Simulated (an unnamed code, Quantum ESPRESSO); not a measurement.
# BeS (F-43m): third-order response

Aim: Raman and infrared lines of BeS (F-43m).

Calculated with Quantum ESPRESSO 8.0 development, patched; DFT LDA, scalar-relativistic, plane waves, PseudoDojo norm-conserving pseudopotentials.

The database entry behind the starting cell differs from later determinations by our own check (0.1 to 0.3 % short, probably kX units), so it need not match the best structure at ambient conditions.

### Step 1. Set-up

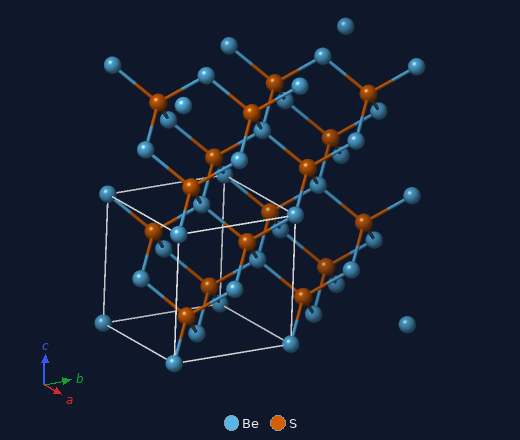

The starting structure, seen slightly off an axis (beryllium blue, sulfur orange). 1×2×2 cells are drawn. This picture shows the conventional cell, with its axes. Bonds to atoms that aren't drawn are left out. Some periodic images of atoms are drawn too.

Coordinates:

```
CELL_PARAMETERS angstrom
-2.42500 0.00000 2.42500
0.00000 2.42500 2.42500
-2.42500 2.42500 0.00000
ATOMIC_POSITIONS crystal
Be 0.00000 0.00000 0.00000
S 0.25000 0.25000 0.25000
```

### Step 2. A probe with smearing

Before anything dear is run, a loose run with smearing shows whether this is a metal and how far the cell is from rest.

probe.in

```
&CONTROL
  calculation = 'scf'
  prefix      = 'x'
  outdir      = './tmp'
  pseudo_dir  = './pseudo'
  tprnfor     = .true.
  tstress     = .true.
  verbosity   = 'high'
/
&SYSTEM
  ibrav       = 2
  celldm(1)   = 9.1651717
  nat         = 2
  ntyp        = 2
  ecutwfc     = 88.0
  occupations = 'smearing'
  smearing    = 'gaussian'
  degauss     = 0.01
/
&ELECTRONS
  conv_thr         = 1.0d-07
  mixing_beta      = 0.7
  electron_maxstep = 100
/
ATOMIC_SPECIES
 Be      9.0122  Be.upf
 S      32.0600  S.upf
ATOMIC_POSITIONS crystal
 Be     0.000000000   0.000000000   0.000000000
 S      0.250000000   0.250000000   0.250000000
K_POINTS automatic
 6 6 6 0 0 0
```

Started as:

```console
OMP_NUM_THREADS=1 mpirun -n 2 pw.x -nk 2 -in probe.in > probe.out
```

The log of the run:

```text
[banners, grids, parts of the stress and lines that vanish by symmetry left out]
Program PWSCF v.8.0dev
     bravais-lattice index     =            2
     lattice parameter (alat)  =       9.1652  a.u.
[...]
kinetic-energy cutoff     =      88.0000  Ry
     charge density cutoff     =     352.0000  Ry
     scf convergence threshold =      1.0E-07
[...]
Exchange-correlation= SLA-PW-NOGX-NOGC
                           (   1   4   0   0   0   0   0)
[...]
24 Sym. Ops. (no inversion) found
[...]
(     0          1          0      )
                  (     0          0          1      )
[...]
(  0.0000000  1.0000000  0.0000000 )
                  (  0.0000000  0.0000000  1.0000000 )
[...]
(     1          0         -1      )
                  (     0          0         -1      )
[...]
(  0.0000000  1.0000000  0.0000000 )
[...]
(    -1          0          1      )
                  (    -1          0          0      )
[...]
(  0.0000000  0.0000000  1.0000000 )
                  (  0.0000000 -1.0000000  0.0000000 )
[...]
number of k points=    16  Gaussian smearing, width (Ry)=  0.0100
[...]
End of self-consistent calculation
[...]
the Fermi energy is     6.9450 ev
!    total energy              =     -49.94153016 Ry
[...]
convergence has been achieved in   5 iterations
[...]
atom    1 type  1   force =     0.00000000    0.00000000    0.00000000
     atom    2 type  2   force =     0.00000000    0.00000000   -0.00000000
[...]
Total force =     0.000000     Total SCF correction =     0.000000
[...]
total   stress  (Ry/bohr**3)                   (kbar)     P=      -31.98
[...]
XML data file, charge density, pseudopotentials, collected wavefunctions

   JOB DONE.
```

It took 3.9 s on 2 MPI ranks of Intel Xeon Platinum 8375C at 2.90GHz (Ice Lake), shared host.

Numbers from this step:

```
volume per atom   : 14.26 Å³
pressure          : -3.198 GPa
gap on the k-mesh : 2.903 eV
```

A gap of 2.9 eV opens on this mesh, so the crystal is taken as an insulator; the start stands at -3.2 GPa.

### Step 3. Relaxation

The relaxation runs at a cutoff a fifth above that of the response, since stress converges more slowly with the basis than frequencies do. Forces and stress are brought to rest with tight thresholds.

relax.in

```
&CONTROL
  calculation   = 'vc-relax'
  prefix        = 'x'
  outdir        = './tmp'
  pseudo_dir    = './pseudo'
  tprnfor       = .true.
  tstress       = .true.
  forc_conv_thr = 2.0d-05
  etot_conv_thr = 1.0d-07
  nstep         = 40
/
&SYSTEM
  ibrav       = 2
  celldm(1)   = 9.1651717
  nat         = 2
  ntyp        = 2
  ecutwfc     = 106
  occupations = 'fixed'
  nbnd        = 7
/
&ELECTRONS
  conv_thr         = 1.0d-11
  mixing_beta      = 0.7
  electron_maxstep = 100
/
&IONS
/
&CELL
  press_conv_thr = 0.2
/
ATOMIC_SPECIES
 Be      9.0122  Be.upf
 S      32.0600  S.upf
ATOMIC_POSITIONS crystal
 Be     0.000000000   0.000000000   0.000000000
 S      0.250000000   0.250000000   0.250000000
K_POINTS automatic
 8 8 8 0 0 0
```

Started as:

```console
OMP_NUM_THREADS=1 mpirun -n 2 pw.x -nk 2 -in relax.in > relax.out
```

The log of the run:

```text
[banners, grids, parts of the stress and lines that vanish by symmetry left out]
[banner, memory and clock lines left out]
Program PWSCF v.8.0dev

[...]
kinetic-energy cutoff     =     106.0000  Ry
     charge density cutoff     =     424.0000  Ry
     scf convergence threshold =      1.0E-11
[...]
energy convergence thresh.=      1.0E-07
     force convergence thresh. =      2.0E-05
     press convergence thresh. =      2.0E-01
     Exchange-correlation= SLA-PW-NOGX-NOGC
                           (   1   4   0   0   0   0   0)
[...]
24 Sym. Ops. (no inversion) found
[...]
number of k points=    29
[...]
c_bands:  1 eigenvalues not converged
[...]
End of self-consistent calculation
[...]
highest occupied, lowest unoccupied level (ev):     5.3562    8.2604
!    total energy              =     -49.94175689 Ry
[...]
convergence has been achieved in  10 iterations
[...]
atom    1 type  1   force =    -0.00000000    0.00000000   -0.00000000
     atom    2 type  2   force =     0.00000000   -0.00000000    0.00000000
     Total force =     0.000000     Total SCF correction =     0.000000
[...]
total   stress  (Ry/bohr**3)                   (kbar)     P=      -32.34
[...]
number of bfgs steps    =   0
[...]
CELL_PARAMETERS (alat=  9.16517170)
[...]
ATOMIC_POSITIONS (crystal)
Be              -0.0000000000       -0.0000000000        0.0000000000
S                0.2500000000        0.2500000000        0.2500000000
[...]
New effective cutoffs (rho, wfc):  427.67  107.15
[...]
End of self-consistent calculation
[...]
highest occupied, lowest unoccupied level (ev):     5.5505    8.4193
!    total energy              =     -49.94228855 Ry
[...]
convergence has been achieved in   6 iterations
[...]
atom    1 type  1   force =     0.00000000   -0.00000000    0.00000000
     atom    2 type  2   force =     0.00000000    0.00000000   -0.00000000
     Total force =     0.000000     Total SCF correction =     0.000000
[...]
total   stress  (Ry/bohr**3)                   (kbar)     P=      -17.02
[...]
number of bfgs steps    =   1
[...]
CELL_PARAMETERS (alat=  9.16517170)
[...]
ATOMIC_POSITIONS (crystal)
Be               0.0000000000       -0.0000000000       -0.0000000000
S                0.2500000000        0.2500000000        0.2500000000
[...]
New effective cutoffs (rho, wfc):  432.85  108.45
[...]
End of self-consistent calculation
[...]
highest occupied, lowest unoccupied level (ev):     5.7665    8.5951
!    total energy              =     -49.94247750 Ry
[...]
convergence has been achieved in   8 iterations
[...]
atom    1 type  1   force =    -0.00000000    0.00000000   -0.00000000
     atom    2 type  2   force =     0.00000000    0.00000000    0.00000000
     Total force =     0.000000     Total SCF correction =     0.000000
[...]
total   stress  (Ry/bohr**3)                   (kbar)     P=        0.86
[...]
number of bfgs steps    =   2
[...]
CELL_PARAMETERS (alat=  9.16517170)
[...]
ATOMIC_POSITIONS (crystal)
[...]
New effective cutoffs (rho, wfc):  432.60  108.39
[...]
End of self-consistent calculation
[...]
highest occupied, lowest unoccupied level (ev):     5.7560    8.5866
!    total energy              =     -49.94247796 Ry
[...]
convergence has been achieved in   6 iterations
[...]
atom    1 type  1   force =     0.00000000    0.00000000    0.00000000
     atom    2 type  2   force =     0.00000000    0.00000000    0.00000000
     Total force =     0.000000     Total SCF correction =     0.000000
[...]
total   stress  (Ry/bohr**3)                   (kbar)     P=       -0.02
[...]
number of bfgs steps    =   3
[...]
small trust_radius: resetting bfgs history
[...]
CELL_PARAMETERS (alat=  9.16517170)
[...]
ATOMIC_POSITIONS (crystal)
[...]
New effective cutoffs (rho, wfc):  432.60  108.39
[...]
End of self-consistent calculation
[...]
highest occupied, lowest unoccupied level (ev):     5.7561    8.5867
!    total energy              =     -49.94247796 Ry
[...]
convergence has been achieved in   3 iterations
[...]
atom    1 type  1   force =    -0.00000000    0.00000000   -0.00000000
     atom    2 type  2   force =     0.00000000   -0.00000000    0.00000000
     Total force =     0.000000     Total SCF correction =     0.000000
[...]
total   stress  (Ry/bohr**3)                   (kbar)     P=       -0.01
[...]
bfgs converged in   5 scf cycles and   4 bfgs steps
[...]
End of BFGS Geometry Optimization
     Final enthalpy           =     -49.9424779633 Ry
     File ./tmp/x.bfgs deleted, as requested
[...]
CELL_PARAMETERS (alat=  9.16517170)
[...]
ATOMIC_POSITIONS (crystal)
Be               0.0000000000       -0.0000000000       -0.0000000000
S                0.2500000000        0.2500000000        0.2500000000
[...]
Final scf calculation at the relaxed structure.
[...]
kinetic-energy cutoff     =     106.0000  Ry
     charge density cutoff     =     424.0000  Ry
     scf convergence threshold =      1.0E-13
[...]
press convergence thresh. =      2.0E-01
     Exchange-correlation= SLA-PW-NOGX-NOGC
                           (   1   4   0   0   0   0   0)
[...]
24 Sym. Ops. (no inversion) found
[...]
number of k points=    29
[...]
c_bands:  1 eigenvalues not converged
[...]
End of self-consistent calculation
[...]
highest occupied, lowest unoccupied level (ev):     5.7561    8.5867
!    total energy              =     -49.94247616 Ry
[...]
convergence has been achieved in  13 iterations
[...]
atom    1 type  1   force =     0.00000000    0.00000000    0.00000000
     atom    2 type  2   force =     0.00000000    0.00000000   -0.00000000
     Total force =     0.000000     Total SCF correction =     0.000000
[...]
total   stress  (Ry/bohr**3)                   (kbar)     P=       -0.01
[...]
XML data file, charge density, pseudopotentials, collected wavefunctions
```

It took 40 s on 2 MPI ranks.

The steps of the relaxation:

```
step  energy less that of the first step (eV)  largest force (eV/Å)  pressure (GPa)  volume (Å³)
   1                                   0.0000                0.0000           -3.23        28.52
   2                                  -0.0072                0.0000           -1.70        28.05
   3                                  -0.0098                0.0000            0.09        27.55
   4                                  -0.0098                0.0000            0.00        27.58
   5                                  -0.0098                0.0000            0.00        27.58
   6                                  -0.0098                0.0000            0.00        27.58
```

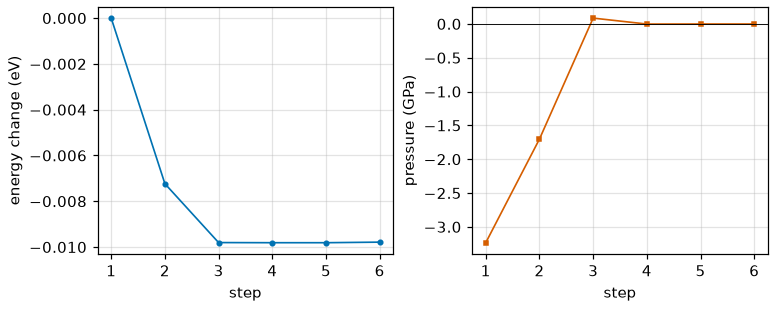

Energy and pressure along the relaxation.

```
conventional cell, symmetrised  before  after  change
                         a (Å)   4.850  4.796  -1.1 %
                         b (Å)   4.850  4.796  -1.1 %
                         c (Å)   4.850  4.796  -1.1 %
              volume (Å³/atom)   14.26  13.79  -3.3 %
```

The relaxed structure:

```xyz
2
Lattice="-2.3979 0.0000 2.3979 0.0000 2.3979 2.3979 -2.3979 2.3979 0.0000" Properties=species:S:1:pos:R:3 pbc="T T T"
Be    0.0000    0.0000    0.0000
S    -1.1989    1.1989    1.1989
```

The last row of the table of steps is pw.x's closing run on a basis chosen anew for the final cell, so its energy can jump.

This step gave:

| Property | Result |
| --- | --- |
| volume per atom | 13.79 Å³ |
| pressure | -0.001 GPa |
| gap on the k-mesh | 2.831 eV |

The volume changes by -3.3 % from the cell with which this run began.

### Step 4. Self-consistent run for the response

The response is built on this ground state, so it is converged far tighter than an energy would need. With a gap, occupations are fixed, which also allows the response to an electric field.

scf.in

```
&CONTROL
  calculation = 'scf'
  prefix      = 'x'
  outdir      = './tmp'
  pseudo_dir  = './pseudo'
  tprnfor     = .true.
  tstress     = .true.
/
&SYSTEM
  ibrav       = 2
  celldm(1)   = 9.06269603
  nat         = 2
  ntyp        = 2
  ecutwfc     = 88.0
  occupations = 'fixed'
  nbnd        = 7
/
&ELECTRONS
  conv_thr         = 1.0d-12
  mixing_beta      = 0.7
  electron_maxstep = 100
/
ATOMIC_SPECIES
 Be      9.0122  Be.upf
 S      32.0600  S.upf
ATOMIC_POSITIONS crystal
 Be     0.000000000   0.000000000   0.000000000
 S      0.250000000   0.250000000   0.250000000
K_POINTS automatic
 8 8 8 0 0 0
```

Started as:

```console
OMP_NUM_THREADS=1 mpirun -n 2 pw.x -nk 2 -in scf.in > scf.out
```

The log of the run:

```text
[banners, grids, parts of the stress and lines that vanish by symmetry left out]
[banner, memory and clock lines left out]
Program PWSCF v.8.0dev

[...]
kinetic-energy cutoff     =      88.0000  Ry
     charge density cutoff     =     352.0000  Ry
     scf convergence threshold =      1.0E-12
[...]
Exchange-correlation= SLA-PW-NOGX-NOGC
                           (   1   4   0   0   0   0   0)
[...]
24 Sym. Ops. (no inversion) found
[...]
number of k points=    29
[...]
End of self-consistent calculation
[...]
highest occupied, lowest unoccupied level (ev):     5.7562    8.5867
!    total energy              =     -49.94246277 Ry
[...]
convergence has been achieved in  10 iterations
[...]
atom    1 type  1   force =    -0.00000000    0.00000000   -0.00000000
     atom    2 type  2   force =     0.00000000   -0.00000000    0.00000000
     Total force =     0.000000     Total SCF correction =     0.000000
[...]
total   stress  (Ry/bohr**3)                   (kbar)     P=       -0.10
[...]
XML data file, charge density, pseudopotentials, collected wavefunctions
```

Run time: 6.5 s. Hardware: 2 MPI ranks.

This step gave:

```
pressure : -0.01 GPa
```

The cell stands at -0.01 GPa, close enough for phonons.

(Continued in part 2 of 3.)

[Host names and launcher messages were left out of these logs when they were recorded.]

[Logs are printed without paths, hosts, clocks, repeated set-up lines and the standing remarks that a program may print on its own settings, such as how far it seeks lower states.]

[Hosts, paths, dates, database ids (printed as entryN), source tags and the programs' standing remarks are cut or masked in the printed files.]
